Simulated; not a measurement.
# AlHCl (quartet): PBE, r2SCAN, PBE0, B3LYP, wB97M-V, B2PLYP over vertical spin and charge gaps, cc-pVDZ

How well do these functionals follow the top wave-function level for AlHCl (quartet) over vertical spin and charge gaps?

The runs use an electronic-structure code, Gaussian basis; cc-pVDZ, all electrons in the functionals, frozen cores in the correlation of double hybrids and RPA.

To be run: PBE, r2SCAN, PBE0, B3LYP, wB97M-V, B2PLYP, at charge 0, quartet; charge 0, doublet; charge 0, sextet; charge 1, triplet; charge 1, quintet.

17 further runs of the same task are left out: 11 for a known fault of the program, 1 that didn't finish, 5 set aside as unsound or not needed.

## (1) What is computed

The geometry is a PBE0/def2-TZVP stationary point (not a proven minimum).

3 atoms, charge 0, spin multiplicity 4.

Atoms are counted from 1 here; the program's logs count them from 0.

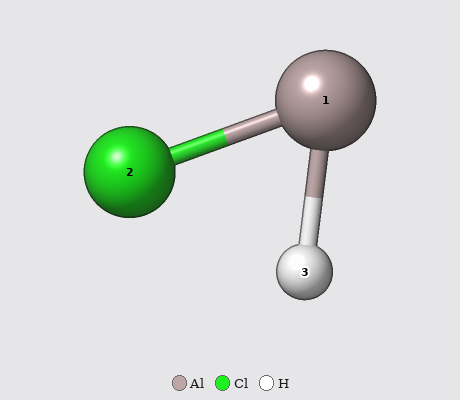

The structure; aluminium light grey, chlorine green, hydrogen white; atoms are numbered from 1 in the order of the file.

No dispersion term is added; wB97M-V holds VV10 nonlocal correlation. B3LYP takes the VWN-RPA correlation.

The geometry shown and the zero of energy belong to the point charge 0, quartet. The yardstick, UCCSDTQ, and other wave-function levels (R restricted, U unrestricted, valence and pair active spaces) come from earlier runs.

## (2) PBE, charge 0, quartet

Contents of in.yaml:

```yaml
crystal:
  periodic: [false, false, false]
  atoms:
    - {symbol: Al, position_ang: [0.000000, -0.050236, 1.239922]}
    - {symbol: Cl, position_ang: [0.000000, -0.006816, -0.956330]}
    - {symbol: H, position_ang: [0.000000, 1.584516, 0.446218]}
basis:
  gaussian: {orbitals: cc-pVDZ}
magnetization: {spin_polarized: true, initial_magnetization: 3}
hamiltonian: {xc: {name: PBE}}
output: {orbitals: {seedname: orbitals}}
```

Launch:

```console
> dft run in.yaml --threads 1 --pin off --events-out ev --progress --plain --max-ram 4096MiB --backend cpu
```

The program printed, shortened:

```text
Functional definition: PBE
  name "PBE"
  cite "Perdew, Burke & Ernzerhof, Phys. Rev. Lett. 77, 3865 (1996) doi:10.1103/PhysRevLett.77.3865"
  parent pbe
[...]
419 factors; integrals over basis functions are off by at most 1.1e-3 eV
[...]
mean field -19123.08662653 eV, -702.7604714312 hartree, gradient 2.8e-5 eV, S^2 3.752053; 0 other end points of the search recorded, 0 dependent functions left out
reference -19123.08665908 eV, -702.7604726274 hartree; 17, 14 occupied and 24, 27 virtual orbitals, 419 factors
Total energy: -19123.08665908 eV, -702.7604726274 hartree
```

Wall time 0.79 s (1 thread of AMD EPYC 7R13, shared host).

From the report: ⟨S²⟩ of the determinant 3.752 (pure quartet: 3.75).

## (3) PBE, charge 0, doublet

Edit in.yaml of step 2 so:

```diff
@@ -8,3 +8,3 @@
   gaussian: {orbitals: cc-pVDZ}
-magnetization: {spin_polarized: true, initial_magnetization: 3}
+magnetization: {spin_polarized: true, initial_magnetization: 1}
 hamiltonian: {xc: {name: PBE}}
```

Launched as before.

The program printed, shortened:

```text
Functional definition: PBE
  name "PBE"
  cite "Perdew, Burke & Ernzerhof, Phys. Rev. Lett. 77, 3865 (1996) doi:10.1103/PhysRevLett.77.3865"
  parent pbe
[...]
419 factors; integrals over basis functions are off by at most 1.1e-3 eV
[...]
mean field -19126.17662888 eV, -702.8740269232 hartree, gradient 7.9e-5 eV, S^2 0.761564; 0 other end points of the search recorded, 0 dependent functions left out
reference -19126.17665721 eV, -702.8740279644 hartree; 16, 15 occupied and 25, 26 virtual orbitals, 419 factors
Total energy: -19126.17665721 eV, -702.8740279644 hartree
```

It took 0.78 s on 1 thread of AMD EPYC 7R13, shared host.

From the report: ⟨S²⟩ of the determinant 0.762 (pure doublet: 0.75).

From charge 0, quartet: -3.090 eV.

## (4) PBE, charge 0, sextet

Edit in.yaml of step 3 so:

```diff
@@ -8,3 +8,3 @@
   gaussian: {orbitals: cc-pVDZ}
-magnetization: {spin_polarized: true, initial_magnetization: 1}
+magnetization: {spin_polarized: true, initial_magnetization: 5}
 hamiltonian: {xc: {name: PBE}}
```

Same command.

The program printed, shortened:

```text
Functional definition: PBE
  name "PBE"
  cite "Perdew, Burke & Ernzerhof, Phys. Rev. Lett. 77, 3865 (1996) doi:10.1103/PhysRevLett.77.3865"
  parent pbe
[...]
419 factors; integrals over basis functions are off by at most 1.1e-3 eV
[...]
mean field -19115.74703659 eV, -702.4907464761 hartree, gradient 6.9e-6 eV, S^2 8.752633; 4 other end points of the search recorded, 0 dependent functions left out
reference -19115.74706984 eV, -702.4907476977 hartree; 18, 13 occupied and 23, 28 virtual orbitals, 419 factors
Total energy: -19115.74706984 eV, -702.4907476977 hartree
```

Run time: 1.7 s. Hardware: 1 thread of AMD EPYC 7R13, shared host.

From the report: ⟨S²⟩ of the determinant 8.753 (pure sextet: 8.75).

From charge 0, quartet: +7.340 eV.

## (5) PBE, charge 1, triplet

Edit in.yaml of step 4 so:

```diff
@@ -8,3 +8,4 @@
   gaussian: {orbitals: cc-pVDZ}
-magnetization: {spin_polarized: true, initial_magnetization: 5}
+total_charge: 1
+magnetization: {spin_polarized: true, initial_magnetization: 2}
 hamiltonian: {xc: {name: PBE}}
```

The command is unchanged.

The program printed, shortened:

```text
Functional definition: PBE
  name "PBE"
  cite "Perdew, Burke & Ernzerhof, Phys. Rev. Lett. 77, 3865 (1996) doi:10.1103/PhysRevLett.77.3865"
  parent pbe
[...]
418 factors; integrals over basis functions are off by at most 1.1e-3 eV
[...]
mean field -19116.80923902 eV, -702.5297816954 hartree, gradient 5.6e-5 eV, S^2 2.003366; 3 other end points of the search recorded, 0 dependent functions left out
reference -19116.80927185 eV, -702.5297829019 hartree; 16, 14 occupied and 25, 27 virtual orbitals, 418 factors
Total energy: -19116.80927185 eV, -702.5297829019 hartree
```

It took 1.4 s on 1 thread of AMD EPYC 7R13, shared host.

From the report: ⟨S²⟩ of the determinant 2.003 (pure triplet: 2.00).

From charge 0, quartet: +6.277 eV.

## (6) PBE, charge 1, quintet

Edit in.yaml of step 5 so:

```diff
@@ -9,3 +9,3 @@
 total_charge: 1
-magnetization: {spin_polarized: true, initial_magnetization: 2}
+magnetization: {spin_polarized: true, initial_magnetization: 4}
 hamiltonian: {xc: {name: PBE}}
```

Launched as before.

The program printed, shortened:

```text
Functional definition: PBE
  name "PBE"
  cite "Perdew, Burke & Ernzerhof, Phys. Rev. Lett. 77, 3865 (1996) doi:10.1103/PhysRevLett.77.3865"
  parent pbe
[...]
419 factors; integrals over basis functions are off by at most 1.1e-3 eV
[...]
mean field -19110.94995511 eV, -702.3144569831 hartree, gradient 1.2e-5 eV, S^2 6.002858; 4 other end points of the search recorded, 0 dependent functions left out
reference -19110.94999011 eV, -702.3144582695 hartree; 17, 13 occupied and 24, 28 virtual orbitals, 419 factors
Total energy: -19110.94999011 eV, -702.3144582695 hartree
```

Wall time 1.4 s (1 thread of AMD EPYC 7R13, shared host).

From the report: ⟨S²⟩ of the determinant 6.003 (pure quintet: 6.00).

From charge 0, quartet: +12.137 eV.

## (7) r2SCAN, charge 0, quartet

Contents of in.yaml:

```yaml
crystal:
  periodic: [false, false, false]
  atoms:
    - {symbol: Al, position_ang: [0.000000, -0.050236, 1.239922]}
    - {symbol: Cl, position_ang: [0.000000, -0.006816, -0.956330]}
    - {symbol: H, position_ang: [0.000000, 1.584516, 0.446218]}
basis:
  gaussian: {orbitals: cc-pVDZ}
magnetization: {spin_polarized: true, initial_magnetization: 3}
hamiltonian: {xc: {name: r2SCAN}}
output: {forces: true}
```

Same command.

The program printed:

```text
Functional definition: r2SCAN
  name "r2SCAN"
  cite "Furness, Kaplan, Ning, Perdew & Sun, J. Phys. Chem. Lett. 11, 8208 (2020) doi:10.1021/acs.jpclett.0c02405"
  cite "Furness, Kaplan, Ning, Perdew & Sun, J. Phys. Chem. Lett. 11, 9248 (2020) doi:10.1021/acs.jpclett.0c03077"
  parent r2scan
  parameter k0 = 0.174
  parameter k1 = 0.065
  parameter a1 = 4.9479
  exchange = r2scan_x(k0 = k0, k1 = k1, a1 = a1)
  correlation = r2scan_c
419 factors; integrals over basis functions are off by at most 1.1e-3 eV
mean field evaluation 1: about -19130.0951 eV, gradient 5.8e0 eV
mean field evaluation 2: about -19130.2828 eV, gradient 5.9e0 eV
mean field evaluation 4: about -19130.5741 eV, gradient 1.1e0 eV
mean field evaluation 8: about -19130.5833 eV, gradient 2.0e-2 eV
mean field evaluation 16: about -19129.2332 eV, gradient 1.9e0 eV
mean field -19130.58334198 eV, -703.0359706426 hartree, gradient 2.9e-5 eV, S^2 3.754948; 0 other end points of the search recorded, 0 dependent functions left out
the calculation of the forces begins
reference -19130.58335442 eV, -703.0359710999 hartree; 17, 14 occupied and 24, 27 virtual orbitals, 419 factors
Total energy: -19130.58335442 eV, -703.0359710999 hartree
Atom 0 at     0.000000    -0.050236     1.239922 Å, force     0.000000    -0.066923     0.529269 eV/Å
Atom 1 at     0.000000    -0.006816    -0.956330 Å, force     0.000000    -0.074089    -0.575630 eV/Å
Atom 2 at     0.000000     1.584516     0.446218 Å, force    -0.000000     0.141012     0.046361 eV/Å
Dipole moment:    -0.000000     0.027884     0.206511 e Å
```

Run time: 1.9 s. Hardware: 1 thread of AMD EPYC 7R13, shared host.

From the report: ⟨S²⟩ of the determinant 3.755 (pure quartet: 3.75).

## (8) r2SCAN, charge 0, doublet

Edit in.yaml of step 7 so:

```diff
@@ -8,3 +8,3 @@
   gaussian: {orbitals: cc-pVDZ}
-magnetization: {spin_polarized: true, initial_magnetization: 3}
+magnetization: {spin_polarized: true, initial_magnetization: 1}
 hamiltonian: {xc: {name: r2SCAN}}
```

Launched as before.

The program printed:

```text
Functional definition: r2SCAN
  name "r2SCAN"
  cite "Furness, Kaplan, Ning, Perdew & Sun, J. Phys. Chem. Lett. 11, 8208 (2020) doi:10.1021/acs.jpclett.0c02405"
  cite "Furness, Kaplan, Ning, Perdew & Sun, J. Phys. Chem. Lett. 11, 9248 (2020) doi:10.1021/acs.jpclett.0c03077"
  parent r2scan
  parameter k0 = 0.174
  parameter k1 = 0.065
  parameter a1 = 4.9479
  exchange = r2scan_x(k0 = k0, k1 = k1, a1 = a1)
  correlation = r2scan_c
419 factors; integrals over basis functions are off by at most 1.1e-3 eV
mean field evaluation 1: about -19131.7774 eV, gradient 1.3e1 eV
mean field evaluation 2: about -19125.8841 eV, gradient 3.0e1 eV
mean field evaluation 4: about -19133.3887 eV, gradient 2.0e0 eV
mean field evaluation 8: about -19133.4348 eV, gradient 1.1e-1 eV
mean field evaluation 16: about -19133.4349 eV, gradient 3.3e-5 eV
mean field -19133.43494575 eV, -703.1407651483 hartree, gradient 3.3e-5 eV, S^2 0.780952; 0 other end points of the search recorded, 0 dependent functions left out
the calculation of the forces begins
reference -19133.43495642 eV, -703.1407655405 hartree; 16, 15 occupied and 25, 26 virtual orbitals, 419 factors
Total energy: -19133.43495642 eV, -703.1407655405 hartree
Atom 0 at     0.000000    -0.050236     1.239922 Å, force     0.000000     0.917258    -0.348479 eV/Å
Atom 1 at     0.000000    -0.006816    -0.956330 Å, force     0.000000    -0.989217    -0.971373 eV/Å
Atom 2 at     0.000000     1.584516     0.446218 Å, force    -0.000000     0.071960     1.319852 eV/Å
Dipole moment:    -0.000000    -0.101499     0.369028 e Å
```

Run time: 2 s. Hardware: 1 thread of AMD EPYC 7R13, shared host.

From the report: ⟨S²⟩ of the determinant 0.781 (pure doublet: 0.75).

From charge 0, quartet: -2.852 eV.

## (9) r2SCAN, charge 0, sextet

Edit in.yaml of step 8 so:

```diff
@@ -8,3 +8,3 @@
   gaussian: {orbitals: cc-pVDZ}
-magnetization: {spin_polarized: true, initial_magnetization: 1}
+magnetization: {spin_polarized: true, initial_magnetization: 5}
 hamiltonian: {xc: {name: r2SCAN}}
```

The command is unchanged.

The program printed:

```text
Functional definition: r2SCAN
  name "r2SCAN"
  cite "Furness, Kaplan, Ning, Perdew & Sun, J. Phys. Chem. Lett. 11, 8208 (2020) doi:10.1021/acs.jpclett.0c02405"
  cite "Furness, Kaplan, Ning, Perdew & Sun, J. Phys. Chem. Lett. 11, 9248 (2020) doi:10.1021/acs.jpclett.0c03077"
  parent r2scan
  parameter k0 = 0.174
  parameter k1 = 0.065
  parameter a1 = 4.9479
  exchange = r2scan_x(k0 = k0, k1 = k1, a1 = a1)
  correlation = r2scan_c
419 factors; integrals over basis functions are off by at most 1.1e-3 eV
mean field evaluation 1: about -19119.9539 eV, gradient 1.7e1 eV
mean field evaluation 2: about -19120.0445 eV, gradient 2.1e1 eV
mean field evaluation 4: about -19123.3305 eV, gradient 6.1e-1 eV
mean field evaluation 8: about -19123.3349 eV, gradient 1.4e-2 eV
mean field evaluation 16: about -19123.3349 eV, gradient 3.4e-5 eV
mean field evaluation 32: about -19123.1701 eV, gradient 1.4e0 eV
mean field -19123.33491665 eV, -702.7695959250 hartree, gradient 4.1e-6 eV, S^2 8.755444; 4 other end points of the search recorded, 0 dependent functions left out
the calculation of the forces begins
reference -19123.33492886 eV, -702.7695963736 hartree; 18, 13 occupied and 23, 28 virtual orbitals, 419 factors
Total energy: -19123.33492886 eV, -702.7695963736 hartree
Atom 0 at     0.000000    -0.050236     1.239922 Å, force    -0.000000    -1.740564     4.821052 eV/Å
Atom 1 at     0.000000    -0.006816    -0.956330 Å, force     0.000000     0.155478    -3.947427 eV/Å
Atom 2 at     0.000000     1.584516     0.446218 Å, force     0.000000     1.585086    -0.873625 eV/Å
Dipole moment:    -0.000000     0.248117    -0.976853 e Å
```

Run time: 4.3 s. Hardware: 1 thread of AMD EPYC 7R13, shared host.

From the report: ⟨S²⟩ of the determinant 8.755 (pure sextet: 8.75).

From charge 0, quartet: +7.248 eV.

## (10) r2SCAN, charge 1, triplet

Edit in.yaml of step 9 so:

```diff
@@ -8,3 +8,4 @@
   gaussian: {orbitals: cc-pVDZ}
-magnetization: {spin_polarized: true, initial_magnetization: 5}
+total_charge: 1
+magnetization: {spin_polarized: true, initial_magnetization: 2}
 hamiltonian: {xc: {name: r2SCAN}}
```

Launched as before.

The program printed:

```text
Functional definition: r2SCAN
  name "r2SCAN"
  cite "Furness, Kaplan, Ning, Perdew & Sun, J. Phys. Chem. Lett. 11, 8208 (2020) doi:10.1021/acs.jpclett.0c02405"
  cite "Furness, Kaplan, Ning, Perdew & Sun, J. Phys. Chem. Lett. 11, 9248 (2020) doi:10.1021/acs.jpclett.0c03077"
  parent r2scan
  parameter k0 = 0.174
  parameter k1 = 0.065
  parameter a1 = 4.9479
  exchange = r2scan_x(k0 = k0, k1 = k1, a1 = a1)
  correlation = r2scan_c
418 factors; integrals over basis functions are off by at most 1.1e-3 eV
mean field evaluation 1: about -19118.9704 eV, gradient 2.7e1 eV
mean field evaluation 2: about -19061.7636 eV, gradient 8.3e1 eV
mean field evaluation 4: about -19124.0383 eV, gradient 4.0e0 eV
mean field evaluation 8: about -19124.1569 eV, gradient 7.7e-2 eV
mean field evaluation 16: about -19124.1570 eV, gradient 9.0e-6 eV
mean field -19124.15698086 eV, -702.7998062275 hartree, gradient 9.2e-6 eV, S^2 2.007439; 0 other end points of the search recorded, 0 dependent functions left out
the calculation of the forces begins
reference -19124.15699331 eV, -702.7998066849 hartree; 16, 14 occupied and 25, 27 virtual orbitals, 418 factors
Total energy: -19124.15699331 eV, -702.7998066849 hartree
Atom 0 at     0.000000    -0.050236     1.239922 Å, force     0.000000     0.101184    -0.668271 eV/Å
Atom 1 at     0.000000    -0.006816    -0.956330 Å, force     0.000000    -0.181752     0.475848 eV/Å
Atom 2 at     0.000000     1.584516     0.446218 Å, force    -0.000000     0.080568     0.192423 eV/Å
Dipole moment:    -0.000000     0.012808     1.097371 e Å
```

Run time: 2 s. Hardware: 1 thread of AMD EPYC 7R13, shared host.

From the report: ⟨S²⟩ of the determinant 2.007 (pure triplet: 2.00).

From charge 0, quartet: +6.426 eV.

## (11) r2SCAN, charge 1, quintet

Edit in.yaml of step 10 so:

```diff
@@ -9,4 +9,3 @@
 total_charge: 1
-magnetization: {spin_polarized: true, initial_magnetization: 2}
+magnetization: {spin_polarized: true, initial_magnetization: 4}
 hamiltonian: {xc: {name: r2SCAN}}
-output: {forces: true}
```

Same command.

The program printed, shortened:

```text
Functional definition: r2SCAN
  name "r2SCAN"
  cite "Furness, Kaplan, Ning, Perdew & Sun, J. Phys. Chem. Lett. 11, 8208 (2020) doi:10.1021/acs.jpclett.0c02405"
  cite "Furness, Kaplan, Ning, Perdew & Sun, J. Phys. Chem. Lett. 11, 9248 (2020) doi:10.1021/acs.jpclett.0c03077"
  parent r2scan
[...]
419 factors; integrals over basis functions are off by at most 1.1e-3 eV
[...]
mean field -19118.47077668 eV, -702.5908420782 hartree, gradient 9.3e-6 eV, S^2 6.005833; 4 other end points of the search recorded, 0 dependent functions left out
reference -19118.47078945 eV, -702.5908425475 hartree; 17, 13 occupied and 24, 28 virtual orbitals, 419 factors
Total energy: -19118.47078945 eV, -702.5908425475 hartree
```

Wall time 3.4 s (1 thread of AMD EPYC 7R13, shared host).

From the report: ⟨S²⟩ of the determinant 6.006 (pure quintet: 6.00).

From charge 0, quartet: +12.113 eV.

## (12) PBE0, charge 0, quartet

Edit in.yaml of step 11 so:

```diff
@@ -8,4 +8,4 @@
   gaussian: {orbitals: cc-pVDZ}
-total_charge: 1
-magnetization: {spin_polarized: true, initial_magnetization: 4}
-hamiltonian: {xc: {name: r2SCAN}}
+magnetization: {spin_polarized: true, initial_magnetization: 3}
+hamiltonian: {xc: {name: PBE0}}
+output: {forces: true, orbitals: {seedname: orbitals}}
```

The command is unchanged.

The program printed:

```text
Functional definition: PBE0
  name "PBE0"
  cite "Adamo & Barone, J. Chem. Phys. 110, 6158 (1999) doi:10.1063/1.478522"
  cite "Perdew, Burke & Ernzerhof, Phys. Rev. Lett. 77, 3865 (1996) doi:10.1103/PhysRevLett.77.3865"
  parent pbe
  parameter a = 0.25
  parameter kappa = 0.804
  parameter beta = 0.06672455060314922
  exchange = (1 - a)*pbe_x(kappa = kappa, mu = beta*pi^2/3) + a*exact_x
  correlation = pbe_c(beta = beta)
419 factors; integrals over basis functions are off by at most 1.1e-3 eV
mean field evaluation 1: about -19124.2941 eV, gradient 4.8e0 eV
mean field evaluation 2: about -19124.6200 eV, gradient 2.9e0 eV
mean field evaluation 4: about -19124.6945 eV, gradient 6.7e-1 eV
mean field evaluation 8: about -19124.7561 eV, gradient 2.7e-2 eV
mean field evaluation 16: about -19124.7562 eV, gradient 7.1e-5 eV
mean field -19124.75617637 eV, -702.8218262564 hartree, gradient 7.1e-5 eV, S^2 3.753940; 1 other end points of the search recorded, 0 dependent functions left out
the calculation of the forces begins
reference -19124.75620080 eV, -702.8218271541 hartree; 17, 14 occupied and 24, 27 virtual orbitals, 419 factors
Total energy: -19124.75620080 eV, -702.8218271541 hartree
Atom 0 at     0.000000    -0.050236     1.239922 Å, force     0.000000    -0.057222     0.531946 eV/Å
Atom 1 at     0.000000    -0.006816    -0.956330 Å, force    -0.000000    -0.043735    -0.556458 eV/Å
Atom 2 at     0.000000     1.584516     0.446218 Å, force     0.000000     0.100957     0.024512 eV/Å
Dipole moment:    -0.000000     0.025612     0.188542 e Å
```

Run time: 1.3 s. Hardware: 1 thread of AMD EPYC 7R13, shared host.

From the report: ⟨S²⟩ of the determinant 3.754 (pure quartet: 3.75).

## (13) PBE0, charge 0, doublet

Edit in.yaml of step 12 so:

```diff
@@ -8,3 +8,3 @@
   gaussian: {orbitals: cc-pVDZ}
-magnetization: {spin_polarized: true, initial_magnetization: 3}
+magnetization: {spin_polarized: true, initial_magnetization: 1}
 hamiltonian: {xc: {name: PBE0}}
```

The command is unchanged.

The program printed:

```text
Functional definition: PBE0
  name "PBE0"
  cite "Adamo & Barone, J. Chem. Phys. 110, 6158 (1999) doi:10.1063/1.478522"
  cite "Perdew, Burke & Ernzerhof, Phys. Rev. Lett. 77, 3865 (1996) doi:10.1103/PhysRevLett.77.3865"
  parent pbe
  parameter a = 0.25
  parameter kappa = 0.804
  parameter beta = 0.06672455060314922
  exchange = (1 - a)*pbe_x(kappa = kappa, mu = beta*pi^2/3) + a*exact_x
  correlation = pbe_c(beta = beta)
419 factors; integrals over basis functions are off by at most 1.1e-3 eV
mean field evaluation 1: about -19126.4112 eV, gradient 1.2e1 eV
mean field evaluation 2: about -19124.9015 eV, gradient 1.9e1 eV
mean field evaluation 4: about -19127.7157 eV, gradient 8.3e-1 eV
mean field evaluation 8: about -19127.7711 eV, gradient 1.6e-1 eV
mean field evaluation 16: about -19127.7720 eV, gradient 6.0e-4 eV
mean field -19127.77201571 eV, -702.9326563077 hartree, gradient 4.5e-5 eV, S^2 0.773543; 0 other end points of the search recorded, 0 dependent functions left out
the calculation of the forces begins
reference -19127.77203692 eV, -702.9326570872 hartree; 16, 15 occupied and 25, 26 virtual orbitals, 419 factors
Total energy: -19127.77203692 eV, -702.9326570872 hartree
Atom 0 at     0.000000    -0.050236     1.239922 Å, force     0.000000     0.871805    -0.340055 eV/Å
Atom 1 at     0.000000    -0.006816    -0.956330 Å, force    -0.000000    -0.938833    -0.912955 eV/Å
Atom 2 at     0.000000     1.584516     0.446218 Å, force     0.000000     0.067028     1.253010 eV/Å
Dipole moment:    -0.000000    -0.092815     0.393381 e Å
```

It took 1.4 s on 1 thread of AMD EPYC 7R13, shared host.

From the report: ⟨S²⟩ of the determinant 0.774 (pure doublet: 0.75).

From charge 0, quartet: -3.016 eV.

(Continued in part 2 of 3.)
